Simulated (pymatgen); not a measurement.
# Diffraction lines of CuWO₄

CuWO₄ is triclinic, space group P1̄ (No. 2). The neutron powder pattern was calculated from the crystal structure from 10° to 60° for neutrons of 2.0775 Å (kinematic theory, the nuclei alone scatter, the atoms at rest). Lines under 0.5 % of the strongest are left out.

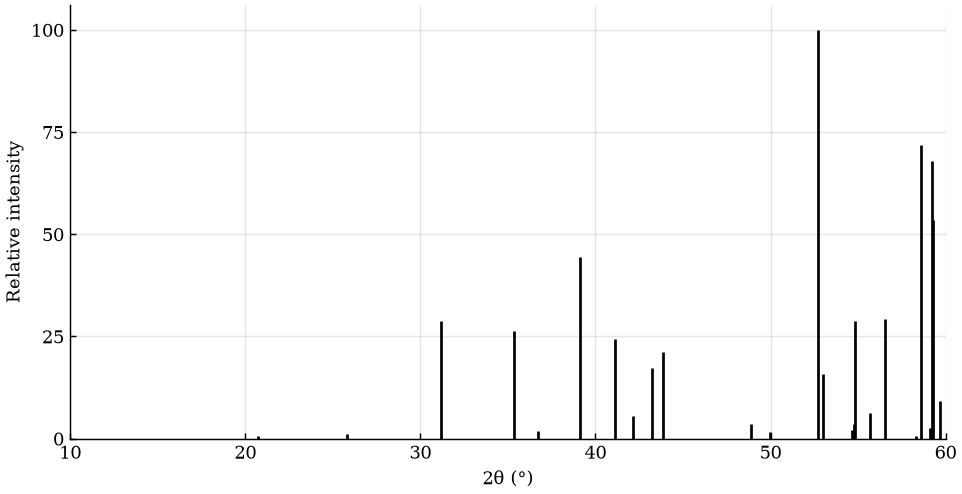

## Questions

1. Which spacing of lattice planes gives the strongest line?
2. Where would the line at 35.32° stand with neutrons of 1.54 Å?

## Answers

1. d = λ / (2 sin θ) = 2.0775 / (2 × sin 26.360°) = 2.339 Å; the planes are (112).
2. The spacing stays at 3.424 Å, so sin θ = 1.54 / (2 × 3.424) = 0.2249 and 2θ = 26.0°.

Cost of the run (pymatgen, neutron powder pattern, CuWO4): 1.4 s of wall time on 1 thread of Arm Neoverse V1, shared host.
